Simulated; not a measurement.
# BN: single points about a listed cell

A set of self-consistent runs on BN under further strains and shifts, swapped elements, distortions that keep the symmetry, to map its energy surface near the listed cell.

Program: an electronic-structure code. Level of theory: DFT PBE, scalar-relativistic, plane waves, PAW. These are calculated values, not measurements.

**1. Starting point**

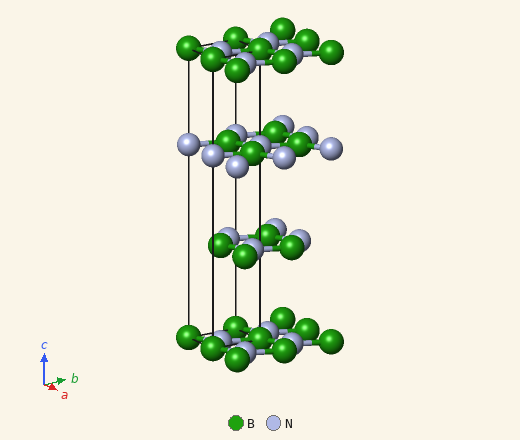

The starting structure, seen slightly off an axis (boron green, nitrogen light blue). 2×2×1 cells are drawn. Atoms on the faces are drawn again on the opposite ones. The cell drawn here is the conventional one.

Structure file:

```
CELL_PARAMETERS angstrom
1.25112 0.72234 3.37293
-1.25112 0.72234 3.37293
0.00000 -1.44467 3.37293
ATOMIC_POSITIONS crystal
B 0.99967 0.99967 0.99967
N 0.33276 0.33276 0.33276
```

The structure comes from the Materials Project (structure only).

**2. A change within a subgroup**

What differs from the listed cell: strain xx, yy, zz, yz, xz, xy = +2.3, +4.6, +3.2, +0.0, -0.1, -2.0 %; atoms moved by 0.15 Å root mean square, at most 0.15 Å.

input.yaml

```yaml
crystal:
  lattice:
    - [1.2638035484, 0.7296585746, 3.4815358026]
    - [-1.2965421136, 0.7797034459, 3.4829620814]
    - [0.0269708473, -1.5127012256, 3.4829640541]
  atoms:
    - { symbol: B, position: [1.0701443324, 0.9670170865, 0.9670170865] }
    - { symbol: "N", position: [0.2622886676, 0.3654159135, 0.3654159135] }
basis:
  ecutwfc: 420
kpoints:
  mp_grid: { grid: [12, 12, 12] }
hamiltonian:
  xc: pbe
scf:
  occupations: { method: gaussian, width: 0.02 }
output:
  forces: true
  stress: true
  eigenvalues: true
```

On the command line:

```bash
$ dft run input.yaml --threads 1 --pin off --max-ram 1331MiB --backend cpu --events-out ev --progress --plain --runs-dir out
```

The log of the run, shortened:

```text
Warning: 1 symmetry operations that the atoms keep within the bar at which the run's group was sought (crystal.symmetry.tolerance 1.0e-5, or twice it) were not taken beside the 1 unitary ones that the detection took (of a slab, those that keep its plane). If the more symmetric cell is [...]
Warning: RAYON_NUM_THREADS=1 ignored (pool sized by the plan → 1); use --threads N
[...]
Pseudopotentials: kind: paw
Pseudopotential: B, paw, valence charge 3, recommended cutoff 420 eV (normal), B.paw
Pseudopotential: N, paw, valence charge 5, recommended cutoff 420 eV (normal), N.paw
Functional definition: PBE
[...]
Crystal: 2 atoms, lattice volume = 20.209 Å³
Basis set: ecut = 420 eV, 407 PW (Γ), FFT grids on a1−a3, −a1+a2, a1, exchange–correlation on 36×36×54 points (8 copies of the dense FFT grid, shifted against one another)
Bands: 8, of which v1, the nominal top of the filled ones, is band 4 counted from 1 (3 counted from 0)
Symmetry: 1 space group operations
Space group: P1 (ITA 1), of the structure as read, at distance tolerance 2.7e-5 Å
k-points: 868 of 1728 (time reversal used)
[...]
SCF iter   1: F=—  HF=-541.293336 eV  |F-HF|=—  |Δ(HF+E_count)|=         —  Δρ=3.72e-3  dr2=8.94e-4  ethr=1.77e-3  ⟨swp⟩=4.9  Hψ=47335  notcnv=0
[...]
SCF iter   6: F=-541.295035 eV  HF=-541.295035 eV  |F-HF|=1.41e-9  |Δ(HF+E_count)|=   1.07e-7  Δρ=2.56e-6  dr2=7.66e-10  ethr=1.19e-9  ⟨swp⟩=2.2  Hψ=25376  notcnv=0
[...]
SCF converged after 6 iterations
Free energy (F): -541.295035 eV
[...]
E sigma→0 (E₀):  -541.295035 eV
Fermi energy:    6.079736 eV
[...]
--- Forces (eV/Å), atoms counted from 1 ---
  atom   1  B     -4.40068653    -2.54068873    -0.35444243
  atom   2  N      4.40070935     2.54070195     0.35444126
[...]
--- Stress (GPa, compression-positive) ---
       -6.157867       3.626664      -1.118264
        3.626920     -10.349395      -0.645582
       -1.118256      -0.645591       1.289067
  P = ⅓ Tr σ = -5.0727 GPa (-50.727 kbar)
--- Band table (eV; the first three rows and the last of 868) ---
  k-point 0: bands = ["-13.4878", "-0.7004", "-0.2185", "5.2341", "8.5374", "12.1288", "15.6580", "16.3459"]
[...]
```

Run time: 27 s. Hardware: 1 thread of an x86-64 CPU, shared host; peak memory 0.51 GiB.

**3. A further run, with the input changed**

Changes to input.yaml since step 2:

```diff
@@ -15,6 +15,7 @@
 scf:
-  occupations: { method: gaussian, width: 0.02 }
+  Occupations: { method: gaussian, width: 0.02 }
+  max_iter: 50
 output:
   forces: true
+  eigenvalues: true
   stress: true
-  eigenvalues: true
```

On the command line:

```bash
$ dft run input.yaml --threads 1 --pin off --max-ram 1331MiB --backend cpu --events-out ev --progress --plain --runs-dir out
```

The log of the run:

```text
Error: YAML parse error: error: line 16 column 3: unknown field `Occupations`, expected one of max_iter, algorithm, n_extra_bands, self_checks, convergence, lower_state_search, omitted_lower_state_checks, lower_solution_reach, mixing, occupations, eigensolver, initial_density, exx
  --> <input>:16:3
   |
14 |   xc: pbe
15 | scf:
16 |   Occupations: { method: gaussian, width: 0.02 }
   |   ^ unknown field `Occupations`, expected one of max_iter, algorithm, n_extra_bands, self_checks, convergence, lower_state_search, omitted_lower_state_checks, lower_solution_reach, mixing, occupations, eigensolver, initial_density, exx
17 |   max_iter: 50
18 | output:
   |
```

Wall time 0.06 s (1 thread, shared host); peak memory 0.05 GiB.

**4. What went wrong**

The run ended at the input check. Its message: «line 16 column 3: unknown field `Occupations`, expected one of max_iter, algorithm, n_extra_bands, self_checks, convergence, ...»

In the input, scf.max_iter is 50. The parser met a name that isn't among its keywords: a slip in spelling.

What to do: correct the name of the key.

**5. Forces of step 2**

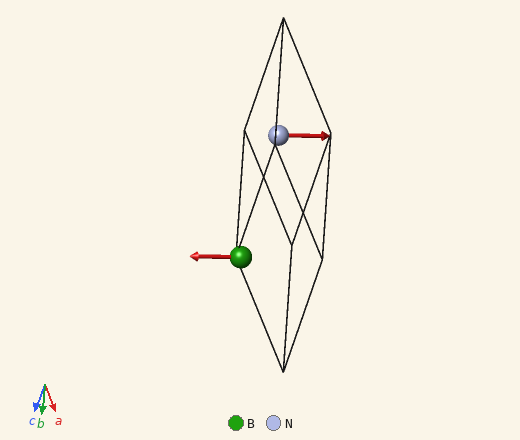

The distorted cell with the forces as red arrows; the longest stands for 5.09 eV/Å.

**6. One element swapped, cell strained: B → Ga, first probe**

Against the listed cell: Ga takes all sites of B, and lengths are scaled by 1.147 as a first guess of the size; strain xx, yy, zz, yz, xz, xy = -3.2, -3.2, -3.2, +0.0, +0.0, +0.0 %.

input.yaml

```yaml
crystal:
  lattice:
    - [1.3886730017, 0.8017507313, 3.743762602]
    - [-1.3886730017, 0.8017507313, 3.743762602]
    - [0.0, -1.6035014628, 3.743762602]
  atoms:
    - { symbol: Ga, position: [0.9996712, 0.9996712, 0.9996712] }
    - { symbol: "N", position: [0.3327618, 0.3327618, 0.3327618] }
basis:
  ecutwfc: 420
kpoints:
  mp_grid: { grid: [9, 9, 9] }
hamiltonian:
  xc: pbe
scf:
  occupations: { method: gaussian, width: 0.1 }
output:
  forces: true
  stress: true
  eigenvalues: true
```

On the command line:

```bash
$ dft run input.yaml --threads 1 --pin off --max-ram 1331MiB --backend cpu --events-out ev --progress --plain --runs-dir out
```

The log of the run, shortened:

```text
[...]
SCF converged after 6 iterations
Free energy (F): -4163.999728 eV
[...]
E sigma→0 (E₀):  -4163.999728 eV
Fermi energy:    9.842552 eV
[...]
--- Forces (eV/Å), atoms counted from 1 ---
  atom   1  Ga     0.00000000    -0.00000000     0.04868869
  atom   2  N      0.00000000     0.00000000    -0.04879335
[...]
--- Stress (GPa, compression-positive) ---
      164.226751      -0.000000      -0.000000
       -0.000000     164.226751       0.000000
       -0.000000       0.000000       0.502032
  P = ⅓ Tr σ = 109.6518 GPa (1096.518 kbar)
--- Band table (eV; the first three rows and the last of 85) ---
  k-point 0: bands = ["-10.0592", "-6.0525", "-6.0525", "-4.7831", "-4.7831", "-4.2741", "4.2489", "8.9842", "8.9842", "10.6888", "18.7147", "19.9042", "23.0480"]
[...]
```

Wall time 6 s (1 thread of an x86-64 CPU, shared host); peak memory 0.34 GiB.

**7. Substitution of an element, cell strained: B → Ga**

Changes to input.yaml since step 6:

```diff
@@ -11,3 +11,3 @@
 kpoints:
-  mp_grid: { grid: [9, 9, 9] }
+  mp_grid: { grid: [12, 12, 12] }
 hamiltonian:
@@ -15,3 +15,3 @@
 scf:
-  occupations: { method: gaussian, width: 0.1 }
+  occupations: { method: gaussian, width: 0.02 }
 output:
@@ -20 +20,2 @@
   eigenvalues: true
+  populations: true
```

On the command line:

```bash
$ dft run input.yaml --threads 1 --pin off --max-ram 1331MiB --backend cpu --events-out ev --progress --plain --runs-dir out
```

The log of the run, shortened:

```text
Warning: RAYON_NUM_THREADS=1 ignored (pool sized by the plan → 1); use --threads N
[...]
Pseudopotentials: kind: paw
Pseudopotential: Ga, paw, valence charge 13, recommended cutoff 420 eV (normal), Ga.paw
Pseudopotential: N, paw, valence charge 5, recommended cutoff 420 eV (normal), N.paw
Functional definition: PBE
[...]
Crystal: 2 atoms, lattice volume = 25.009 Å³
Basis set: ecut = 420 eV, 511 PW (Γ), FFT grids on a1−a3, a2−a3, a3, exchange–correlation on 40×40×60 points (8 copies of the dense FFT grid, shifted against one another)
Bands: 13, of which v1, the nominal top of the filled ones, is band 9 counted from 1 (8 counted from 0)
Symmetry: 6 space group operations
Space group: R3m (ITA 160), of the structure as read, at distance tolerance 2.9e-5 Å
k-points: 189 of 1728 (time reversal used)
[...]
SCF iter   6: F=-4163.999801 eV  HF=-4163.999800 eV  |F-HF|=3.25e-8  |Δ(HF+E_count)|=   1.61e-6  Δρ=1.01e-5  dr2=3.52e-8  ethr=5.56e-10  ⟨swp⟩=4.5  Hψ=13626  notcnv=0
[...]
SCF converged after 6 iterations
Free energy (F): -4163.999801 eV
[...]
E sigma→0 (E₀):  -4163.999801 eV
Fermi energy:    9.836361 eV
[...]
--- Forces (eV/Å), atoms counted from 1 ---
  atom   1  Ga     0.00000000    -0.00000000     0.04864622
  atom   2  N      0.00000000     0.00000000    -0.04875161
[...]
--- Stress (GPa, compression-positive) ---
      164.226022       0.000000      -0.000000
        0.000000     164.226022       0.000000
        0.000000       0.000000       0.502943
  P = ⅓ Tr σ = 109.6517 GPa (1096.517 kbar)
--- Band table (eV; the first three rows and the last of 189) ---
  k-point 0: bands = ["-10.0595", "-6.0527", "-6.0527", "-4.7833", "-4.7833", "-4.2743", "4.2487", "8.9839", "8.9839", "10.6887", "18.7146", "19.9040", "23.0478"]
[...]
--- Löwdin populations: 2 sites ---
  site symbol       q [e]
     0     Ga     12.0412
     1      N      5.8935
  spilling = 0.003626 (of n_electrons = 18.000000)
```

Wall time 17 s (1 thread of an x86-64 CPU, shared host); peak memory 0.37 GiB.

Per atom:

```
atom  Löwdin electrons
 Ga1             12.04
  N2              5.89
```

**8. One element swapped, cell strained: N → P, first probe**

What differs from the listed cell: P takes all sites of N, and lengths are scaled by 1.139 as a first guess of the size; strain xx, yy, zz, yz, xz, xy = -3.9, -3.9, -3.9, +0.0, +0.0, +0.0 %.

input.yaml

```yaml
crystal:
  lattice:
    - [1.3693365836, 0.7905868451, 3.6916330086]
    - [-1.3693365836, 0.7905868451, 3.6916330086]
    - [0.0, -1.5811736904, 3.6916330086]
  atoms:
    - { symbol: B, position: [0.9996712, 0.9996712, 0.9996712] }
    - { symbol: P, position: [0.3327618, 0.3327618, 0.3327618] }
basis:
  ecutwfc: 420
kpoints:
  mp_grid: { grid: [9, 9, 9] }
hamiltonian:
  xc: pbe
scf:
  occupations: { method: gaussian, width: 0.1 }
output:
  forces: true
  stress: true
  eigenvalues: true
```

On the command line:

```bash
$ dft run input.yaml --threads 1 --pin off --max-ram 1331MiB --backend cpu --events-out ev --progress --plain --runs-dir out
```

The log of the run, shortened:

```text
[...]
SCF converged after 6 iterations
Free energy (F): -908.236582 eV
[...]
E sigma→0 (E₀):  -908.236582 eV
Fermi energy:    8.296392 eV
[...]
--- Forces (eV/Å), atoms counted from 1 ---
  atom   1  B      0.00000000    -0.00000000     0.06361046
  atom   2  P      0.00000000     0.00000000    -0.06337471
[...]
--- Stress (GPa, compression-positive) ---
      160.968701       0.000000       0.000000
        0.000000     160.968701       0.000000
        0.000000       0.000000       1.451946
  P = ⅓ Tr σ = 107.7964 GPa (1077.964 kbar)
--- Band table (eV; the first three rows and the last of 85) ---
  k-point 0: bands = ["-8.4620", "2.7182", "6.9787", "6.9787", "10.3763", "14.6390", "14.6390", "20.9938"]
[...]
```

It took 4.3 s on 1 thread of an x86-64 CPU, shared host; peak memory 0.31 GiB.

**9. Substitution of an element, cell strained: N → P**

Changes to input.yaml since step 8:

```diff
@@ -11,3 +11,3 @@
 kpoints:
-  mp_grid: { grid: [9, 9, 9] }
+  mp_grid: { grid: [12, 12, 12] }
 hamiltonian:
@@ -15,3 +15,3 @@
 scf:
-  occupations: { method: gaussian, width: 0.1 }
+  occupations: { method: gaussian, width: 0.02 }
 output:
```

On the command line:

```bash
$ dft run input.yaml --threads 1 --pin off --max-ram 1331MiB --backend cpu --events-out ev --progress --plain --runs-dir out
```

The log of the run, shortened:

```text
Warning: RAYON_NUM_THREADS=1 ignored (pool sized by the plan → 1); use --threads N
[...]
Pseudopotentials: kind: paw
Pseudopotential: B, paw, valence charge 3, recommended cutoff 420 eV (normal), B.paw
Pseudopotential: P, paw, valence charge 5, recommended cutoff 420 eV (normal), P.paw
Functional definition: PBE
[...]
Crystal: 2 atoms, lattice volume = 23.979 Å³
Basis set: ecut = 420 eV, 463 PW (Γ), FFT grids on a1−a3, a2−a3, a3, exchange–correlation on 40×40×54 points (8 copies of the dense FFT grid, shifted against one another)
Bands: 8, of which v1, the nominal top of the filled ones, is band 4 counted from 1 (3 counted from 0)
Symmetry: 6 space group operations
Space group: R3m (ITA 160), of the structure as read, at distance tolerance 2.9e-5 Å
k-points: 189 of 1728 (time reversal used)
[...]
SCF iter   1: F=—  HF=-908.240837 eV  |F-HF|=—  |Δ(HF+E_count)|=         —  Δρ=6.60e-3  dr2=1.09e-2  ethr=1.77e-3  ⟨swp⟩=7.2  Hψ=15202  notcnv=0
[...]
SCF iter   6: F=-908.238095 eV  HF=-908.238095 eV  |F-HF|=9.62e-9  |Δ(HF+E_count)|=   2.42e-8  Δρ=5.00e-6  dr2=6.80e-9  ethr=1.25e-9  ⟨swp⟩=6.9  Hψ=8193  notcnv=0
[...]
SCF converged after 6 iterations
Free energy (F): -908.238095 eV
[...]
E sigma→0 (E₀):  -908.238095 eV
Fermi energy:    8.238385 eV
[...]
--- Forces (eV/Å), atoms counted from 1 ---
  atom   1  B      0.00000000    -0.00000000     0.05379303
  atom   2  P      0.00000000     0.00000000    -0.05357263
[...]
--- Stress (GPa, compression-positive) ---
      160.913188       0.000000      -0.000000
        0.000000     160.913188       0.000000
       -0.000000       0.000000       1.613537
  P = ⅓ Tr σ = 107.8133 GPa (1078.133 kbar)
--- Band table (eV; the first three rows and the last of 189) ---
  k-point 0: bands = ["-8.4610", "2.7187", "6.9799", "6.9799", "10.3768", "14.6401", "14.6401", "20.9943"]
[...]
```

Run time: 9.7 s. Hardware: 1 thread of an x86-64 CPU, shared host; peak memory 0.35 GiB.

**10. A distortion that keeps the symmetry**

What differs from the listed cell: strain xx, yy, zz, yz, xz, xy = +6.2, +6.2, -2.8, +0.0, +0.0, +0.0 %; atoms moved by 0.15 Å root mean square, at most 0.15 Å.

input.yaml

```yaml
crystal:
  lattice:
    - [1.3281158177, 0.7667880249, 3.2769406902]
    - [-1.3281158177, 0.7667880249, 3.2769406902]
    - [0.0, -1.5335760498, 3.2769406902]
  atoms:
    - { symbol: B, position: [0.9848473125, 0.9848473125, 0.9848473125] }
    - { symbol: "N", position: [0.3475856875, 0.3475856875, 0.3475856875] }
basis:
  ecutwfc: 420
kpoints:
  mp_grid: { grid: [12, 12, 12] }
hamiltonian:
  xc: pbe
scf:
  occupations: { method: gaussian, width: 0.02 }
output:
  forces: true
  stress: true
  eigenvalues: true
```

On the command line:

```bash
$ dft run input.yaml --threads 1 --pin off --max-ram 1331MiB --backend cpu --events-out ev --progress --plain --runs-dir out
```

The log of the run, shortened:

```text
Warning: RAYON_NUM_THREADS=1 ignored (pool sized by the plan → 1); use --threads N
[...]
Pseudopotentials: kind: paw
Pseudopotential: B, paw, valence charge 3, recommended cutoff 420 eV (normal), B.paw
Pseudopotential: N, paw, valence charge 5, recommended cutoff 420 eV (normal), N.paw
Functional definition: PBE
[...]
Crystal: 2 atoms, lattice volume = 20.023 Å³
Basis set: ecut = 420 eV, 401 PW (Γ), exchange–correlation on 50×50×50 points (8 copies of the dense FFT grid, shifted against one another)
Bands: 8, of which v1, the nominal top of the filled ones, is band 4 counted from 1 (3 counted from 0)
Symmetry: 6 space group operations
Space group: R3m (ITA 160), of the structure as read, at distance tolerance 2.7e-5 Å
k-points: 189 of 1728 (time reversal used)
[...]
SCF iter   1: F=—  HF=-541.510549 eV  |F-HF|=—  |Δ(HF+E_count)|=         —  Δρ=3.99e-3  dr2=3.78e-3  ethr=1.77e-3  ⟨swp⟩=4.9  Hψ=10136  notcnv=0
[...]
SCF iter   6: F=-541.510376 eV  HF=-541.510376 eV  |F-HF|=3.40e-10  |Δ(HF+E_count)|=   1.26e-8  Δρ=9.35e-7  dr2=8.45e-11  ethr=6.03e-11  ⟨swp⟩=1.6  Hψ=4575  notcnv=0
[...]
SCF converged after 6 iterations
Free energy (F): -541.510376 eV
[...]
E sigma→0 (E₀):  -541.510376 eV
Fermi energy:    5.359032 eV
[...]
--- Forces (eV/Å), atoms counted from 1 ---
  atom   1  B      0.00000000     0.00000000     3.72938376
  atom   2  N     -0.00000000    -0.00000000    -3.72939287
[...]
--- Stress (GPa, compression-positive) ---
      -45.277674       0.000000      -0.000000
        0.000000     -45.277674      -0.000000
        0.000000      -0.000000      -6.385156
  P = ⅓ Tr σ = -32.3135 GPa (-323.135 kbar)
--- Band table (eV; the first three rows and the last of 189) ---
  k-point 0: bands = ["-12.7488", "0.9844", "2.9069", "2.9069", "7.8248", "14.1456", "14.1456", "14.5373"]
[...]
```

It took 6.9 s on 1 thread of an x86-64 CPU, shared host; peak memory 0.34 GiB.

**11. A distortion that keeps the symmetry**

Against the listed cell: strain xx, yy, zz, yz, xz, xy = +1.8, +1.8, +10.8, +0.0, +0.0, +0.0 %; atoms moved by 0.10 Å root mean square, at most 0.10 Å.

input.yaml

```yaml
crystal:
  lattice:
    - [1.2742049801, 0.7356625882, 3.7387291393]
    - [-1.2742049801, 0.7356625882, 3.7387291393]
    - [0.0, -1.4713251766, 3.7387291393]
  atoms:
    - { symbol: B, position: [0.9897886084, 0.9897886084, 0.9897886084] }
    - { symbol: "N", position: [0.3426443916, 0.3426443916, 0.3426443916] }
basis:
  ecutwfc: 420
kpoints:
  mp_grid: { grid: [12, 12, 12] }
hamiltonian:
  xc: pbe
scf:
  occupations: { method: gaussian, width: 0.02 }
output:
  forces: true
  stress: true
  eigenvalues: true
  populations: true
```

On the command line:

```bash
$ dft run input.yaml --threads 1 --pin off --max-ram 1331MiB --backend cpu --events-out ev --progress --plain --runs-dir out
```

The log of the run, shortened:

```text
Warning: RAYON_NUM_THREADS=1 ignored (pool sized by the plan → 1); use --threads N
[...]
Pseudopotentials: kind: paw
Pseudopotential: B, paw, valence charge 3, recommended cutoff 420 eV (normal), B.paw
Pseudopotential: N, paw, valence charge 5, recommended cutoff 420 eV (normal), N.paw
Functional definition: PBE
[...]
Crystal: 2 atoms, lattice volume = 21.028 Å³
Basis set: ecut = 420 eV, 415 PW (Γ), FFT grids on a1−a3, a2−a3, a3, exchange–correlation on 36×36×54 points (8 copies of the dense FFT grid, shifted against one another)
Bands: 8, of which v1, the nominal top of the filled ones, is band 4 counted from 1 (3 counted from 0)
Symmetry: 6 space group operations
Space group: R3m (ITA 160), of the structure as read, at distance tolerance 2.8e-5 Å
k-points: 189 of 1728 (time reversal used)
[...]
SCF iter   1: F=—  HF=-542.077941 eV  |F-HF|=—  |Δ(HF+E_count)|=         —  Δρ=3.61e-3  dr2=2.72e-3  ethr=1.77e-3  ⟨swp⟩=5.0  Hψ=10337  notcnv=0
[...]
SCF iter   6: F=-542.078350 eV  HF=-542.078350 eV  |F-HF|=5.05e-9  |Δ(HF+E_count)|=   3.41e-7  Δρ=4.17e-6  dr2=1.70e-9  ethr=1.11e-9  ⟨swp⟩=2.9  Hψ=5786  notcnv=0
[...]
SCF converged after 6 iterations
Free energy (F): -542.078350 eV
[...]
E sigma→0 (E₀):  -542.078350 eV
Fermi energy:    5.198376 eV
[...]
--- Forces (eV/Å), atoms counted from 1 ---
  atom   1  B      0.00000000    -0.00000000     2.96079993
  atom   2  N      0.00000000     0.00000000    -2.96076210
[...]
--- Stress (GPa, compression-positive) ---
      -13.350832       0.000000       0.000000
        0.000000     -13.350832      -0.000000
        0.000000      -0.000000      -4.720562
  P = ⅓ Tr σ = -10.4741 GPa (-104.741 kbar)
--- Band table (eV; the first three rows and the last of 189) ---
  k-point 0: bands = ["-13.9999", "-0.9532", "2.2472", "2.2472", "7.3663", "14.4867", "14.4867", "15.6874"]
[...]
--- Löwdin populations: 2 sites ---
  site symbol       q [e]
     0      B      2.6034
     1      N      5.3366
  spilling = 0.007501 (of n_electrons = 8.000000)
```

It took 11 s on 1 thread of an x86-64 CPU, shared host; peak memory 0.35 GiB.

By site:

| atom | Löwdin electrons |
| --- | --- |
| B1 | 2.60 |
| N2 | 5.34 |

**12. Results**

```
step                                               case  energy (meV/atom)  pressure (GPa)  largest force (eV/Å)  gap on the mesh (eV)
   2                         a change within a subgroup               +0.0            -5.1                  5.09                  1.69
   7  substitution of an element, cell strained: B → Ga                n/a           109.7                  0.05                  1.70
   9   substitution of an element, cell strained: N → P                n/a           107.8                  0.05                  0.64
  10               a distortion that keeps the symmetry             -107.7           -32.3                  3.73                  3.15
  11               a distortion that keeps the symmetry             -391.7           -10.5                  2.96                  3.91
```

Energies are counted from step 2, with the smearing taken to zero. Other atoms or functionals have another zero of energy (n/a). 

What this shows: Among the distorted cells of the listed formula and level the largest force, 5.09 eV/Å, comes in step 2, shared by 2 atoms. Among the distorted cells of the listed formula and level the gap runs from 1.69 eV to 3.91 eV.

The gaps are Kohn-Sham values of a semilocal functional, not quasiparticle or optical gaps. Such gaps usually fall short of the measured ones.
